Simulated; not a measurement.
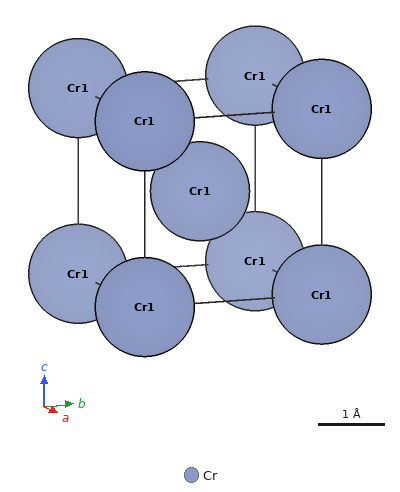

Figure 1. The input geometry (spheres-only view of the cell 2 times as large as that of the calculation, set on its symmetry axes, seen slightly off an axis; atoms are numbered from 1 in the order of the input). An atom can appear more than once, as a periodic image.

Single-point calculation, with input and output: Cr

The run: single-point calculation of Cr (1 atom in the cell). Method and program: DFT r2SCAN, scalar-relativistic, plane waves, PAW, no spin polarisation.

The structure derives from an entry of the Crystallography Open Database. It belongs to a series of runs on one base structure; here: volume × 1.06. Figures and captions count atoms from 1; the log counts them from 0 in places.

### Input file
```yaml
crystal:
  lattice:
    - [-1.4423492079, 1.4423492079, 1.4423492079]
    - [1.4423492079, -1.4423492079, 1.4423492079]
    - [1.4423492079, 1.4423492079, -1.4423492079]
  atoms:
    - { symbol: Cr, position: [0.0, 0.0, 0.0] }
basis:
  ecutwfc: 500
kpoints:
  mp_grid: { grid: [20, 20, 20] }
hamiltonian:
  xc: r2scan
scf:
  occupations: { method: gaussian, width: 0.1 }
output:
  forces: true
  stress: true
  eigenvalues: true
  write_density: true
  write_potential: true
  elf: true
  volumetric_format: npy
```

Run as:
```bash
dft run input.yaml --threads 1 --pin off --max-ram 2560MiB --backend cpu --events-out ev --progress --plain --runs-dir out
```

### The program's output
```
Engine: dft, aarch64-unknown-linux-gnu
Pseudopotentials: kind: paw
Pseudopotential: Cr, paw, valence charge 14, recommended cutoff 500 eV (meta_gga), Cr.paw
Functional definition: r2SCAN
  parameter k0 = 0.174
  parameter k1 = 0.065
  parameter a1 = 4.9479
  exchange = r2scan_x(k0 = k0, k1 = k1, a1 = a1)
  correlation = r2scan_c
Crystal: 1 atoms, lattice volume = 12.002 Å³
Basis set: ecut = 500 eV, 321 PW (Γ), exchange–correlation on 80×80×80 points (64 copies of the dense FFT grid, shifted against one another)
Bands: 11, of which v1, the nominal top of the filled ones, is band 7 counted from 1 (6 counted from 0)
Symmetry: 48 space group operations
Space group: Im-3m (ITA 229), of the structure as read, at distance tolerance 2.3e-5 Å
k-points: 256 of 8000
Non-local potential: Cr, projectors of the file, l = 0: 3, l = 1: 2, l = 2: 3, l = 3: 1
PAW form: soft (Blöchl's): semilocal exchange-correlation on the pseudo side does not see the compensation charge
PAW frozen core: Cr, regenerated for the run's functional (the file was generated under x = pbe(κ = 0.804, μ = 0.2195149727645171), c = pbe(β = 0.06672455060314922))
PAW one-centre angular grid: Cr, 590 points (default); XC on 160 Gauss nodes
Initial density: superposition of atomic densities (neutral atoms: chi_scale 0, normalization atom), corrected by the library's trained network
Initial wavefunctions: pseudopotential atomic-orbital guess
Functional: x = r2scan, c = r2scan; τ floored in thin density (d = 2e-4 eV/Å³)
SCF iter   1: F=—  HF=-3382.427697 eV  |F-HF|=—  |Δ(HF+E_count)|=         —  Δρ=1.85e-2  dr2=2.96e-2  dr2_τ=1.25e-2  ethr=1.77e-3  ⟨swp⟩=4.1  Hψ=13558  notcnv=0
preconditioner: auto → none  [metal: Δε(μ)=0.003 eV  Ē_g=7.504 eV  σ=0.100 eV  W_gap=0.02  n_scr=0 (ndim 8)  ℏωp=26.3 eV  f_vac=0.000  D(μ)=0.53/eV (n_scr^D=0)]
SCF iter   2: F=—  HF=-3382.425324 eV  |F-HF|=—  |Δ(HF+E_count)|=   2.37e-3  Δρ=1.27e-2  dr2=1.22e-2  dr2_τ=7.37e-4  ethr=2.12e-4  ⟨swp⟩=2.9  Hψ=7618  notcnv=0  defer=15
SCF iter   3: F=—  HF=-3382.422385 eV  |F-HF|=—  |Δ(HF+E_count)|=   2.94e-3  Δρ=3.41e-3  dr2=2.38e-4  dr2_τ=1.89e-4  ethr=8.70e-5  ⟨swp⟩=2.5  Hψ=4912  notcnv=0  defer=15
SCF iter   4: F=—  HF=-3382.422988 eV  |F-HF|=—  |Δ(HF+E_count)|=   6.04e-4  Δρ=3.88e-4  dr2=1.39e-5  dr2_τ=1.76e-6  ethr=1.70e-6  ⟨swp⟩=2.0  Hψ=4597  notcnv=0  defer=15
SCF iter   5: F=—  HF=-3382.422984 eV  |F-HF|=—  |Δ(HF+E_count)|=   4.82e-6  Δρ=5.16e-5  dr2=1.30e-7  dr2_τ=2.02e-8  ethr=9.93e-8  ⟨swp⟩=3.0  Hψ=4732  notcnv=0  defer=15
SCF iter   6: F=-3382.422984 eV  HF=-3382.422984 eV  |F-HF|=2.24e-9  |Δ(HF+E_count)|=  7.61e-10  Δρ=8.88e-6  dr2=4.98e-9  dr2_τ=2.99e-10  ethr=7.14e-10  ⟨swp⟩=6.8  Hψ=14186  notcnv=0
SCF 1 converged in 6 iterations: F = -3382.422984 eV  dr2 = 4.98e-9
  greatest PAW one-centre occupation: 1.000 electrons in one spin orbital (limit 2), on the Cr atom at site 0 (counted from 0), in its partial waves of l = 0
```

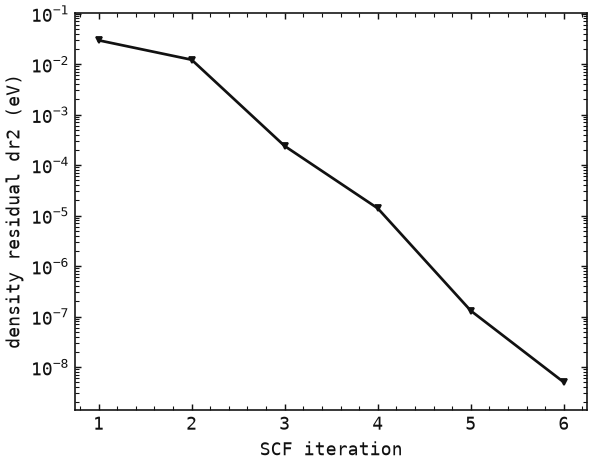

Figure 2. Convergence of the self-consistent field: density residual dr2 against the SCF iteration. The residual falls at every step.

```
SCF converged after 6 iterations
Free energy (F): -3382.422984 eV
Harris-Foulkes:  -3382.422984 eV  (|F-HF|=2.24e-9)
Internal energy: -3382.419903 eV  (E = F + TS)
E sigma→0 (E₀):  -3382.421443 eV
Entropy (-TS):   -0.003081 eV (-3.081 meV/atom)
Fermi energy:    18.485709 eV
--- Per-component energies (eV) ---
  E_band       = -173.797628
  E_kinetic    = 342.232595
  E_local      = -1204.914711  (includes V_loc(G=0)·N_el)
  E_nonlocal   = 77.920694
  E_hartree    = 522.090621
  E_xc         = -137.687560
  E_vxc        = -200.313347  (∫ρ·V_xc dr)
  E_paw        = -1201.513281  (= ΣΔE_a)
  E_vpaw       = -245.528999  (= ΣTr[D̂ρ^β])
  E_aug_tail   = 0.000223  (compensation charges beyond the density's cutoff)
  E_vtau       = 12.621656  (kinetic-family band-sum trace: ∫τ·v_τ [+ j·A + Jᵃ·Aᵃ] dr)
  E_ewald      = -1780.276156
  E_core_change = -0.272327  (= ΣΔE_core)
  E_smearing   = -0.003081  (= −TS)
  E_closure    = -0.000000  (closes the sum)
  Σ components = -3382.422984   (vs F -3382.422984, Δ=0.00e0)
--- Forces (eV/Å), atoms counted from 1 ---
  atom   1  Cr    -0.00000000    -0.00000000     0.00000000
  max |Σ_I F_I| component: 9.66e-32 eV/Å
--- Stress (GPa, compression-positive) ---
      -14.315285       0.000000       0.000000
       -0.000000     -14.315285      -0.000000
        0.000000      -0.000000     -14.315285
  P = ⅓ Tr σ = -14.3153 GPa (-143.153 kbar)
--- Band table (eV; the first three rows and the last of 256) ---
  k-point 0: bands = ["-56.2818", "-25.8677", "-25.8677", "-25.8677", "10.2127", "17.5536", "17.5536", "17.5536", "19.8495", "19.8495", "41.3538"]
  k-point 1: bands = ["-56.2773", "-25.8894", "-25.8744", "-25.8678", "10.3243", "17.5112", "17.5467", "17.6271", "19.8007", "19.8522", "41.0272"]
  k-point 2: bands = ["-56.2644", "-25.9521", "-25.8938", "-25.8681", "10.6521", "17.3896", "17.5175", "17.8435", "19.6779", "19.8615", "40.1359"]
  k-point 255: bands = ["-55.9691", "-26.4549", "-26.4549", "-26.4549", "14.3256", "14.3256", "20.8448", "20.8448", "20.8448", "29.1461", "29.1461"]
```

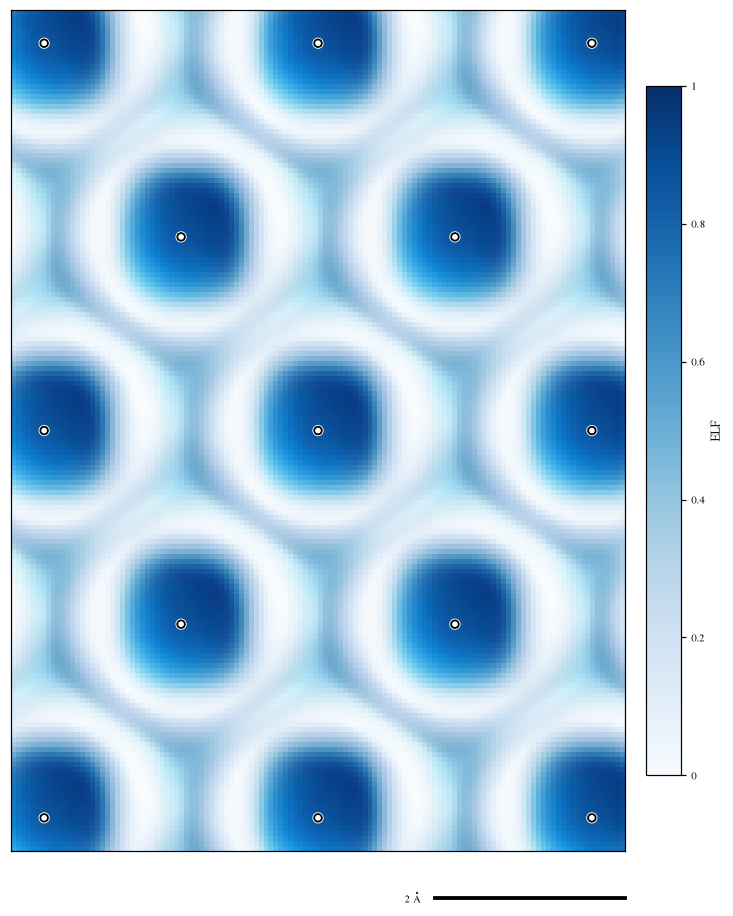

Figure 3. Electron localisation function on the (011) plane of the conventional cell. Circles mark the nuclei in the plane (Cr). Cr–Cr (2.50 Å): the ELF is about 0.30 at the midpoint (no shared electron pair). The strong features right at Cr lie inside the PAW spheres (semicore, d or f shells) and say nothing about bonding. The fields are those of the smooth PAW valence density.

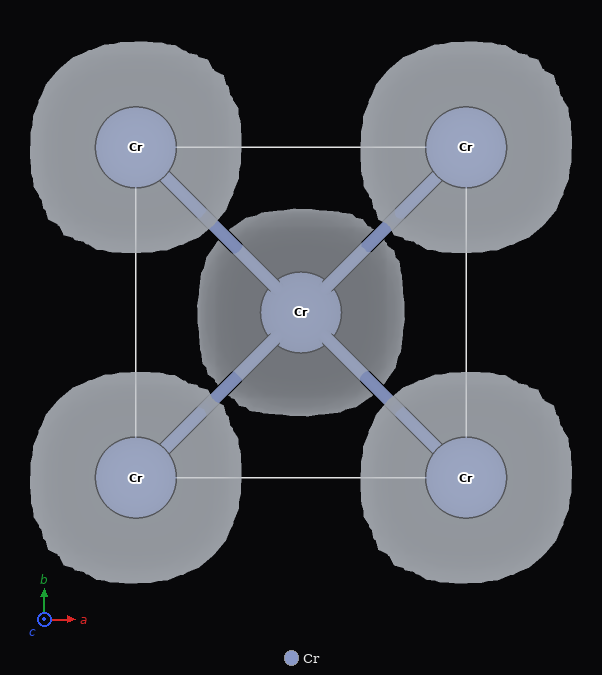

Figure 4. Isosurface of the valence pseudo-density at 0.5 e/Å³ (grey), seen along the c axis. Sticks mark near contacts. The outline is the cell set on symmetry axes. At this value the density breaks into separate islands; it holds about 80 % of the electrons treated as valence (semicore included). It is pinched off along the Cr–Cr (2.50 Å) contacts. On the grid the lowest density along these lines, outside the cores, is 0.36 e/Å³ (Cr–Cr, 2.50 Å).

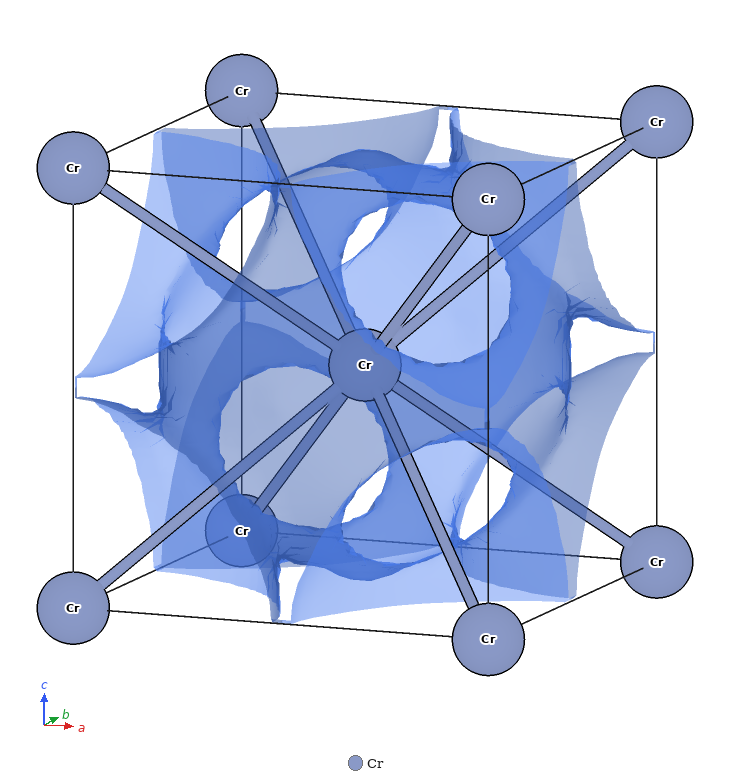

Figure 5. Isosurface of the electron localisation function at 0.4 (blue), seen slightly off an axis. Only the valence region is drawn (cores and ρ < 0.01 e/Å³ removed). Sticks mark near contacts. The outline is the cell set on symmetry axes. Profiles from the grid: Cr–Cr (2.50 Å): the ELF is about 0.30 at the midpoint (no localised pair between them).

### Results in brief

```json
{"quantity": "outcome", "value": "converged"}
{"quantity": "space group (tolerance 0.01 Å)", "value": "Im-3m (229)"}
{"quantity": "electrons treated", "value": "14"}
{"quantity": "free energy", "value": "−3382.4230 eV"}
{"quantity": "Fermi energy", "value": "18.486 eV"}
{"quantity": "gap on the k-point mesh", "value": "none (metallic)"}
{"quantity": "pressure", "value": "−14.32 GPa"}
{"quantity": "largest force (length of the vector)", "value": "under 0.001 eV/Å"}
{"quantity": "hardware", "value": "1 thread of Arm Neoverse V2, 24 GiB of memory available, shared host"}
{"quantity": "wall time", "value": "4.3 s"}
{"quantity": "peak memory", "value": "0.35 GiB"}
```

The run has no spin polarisation, so a magnetic state may lie lower. The cell is under a tension of 14.3 GPa at this level, so it is not at its equilibrium volume.
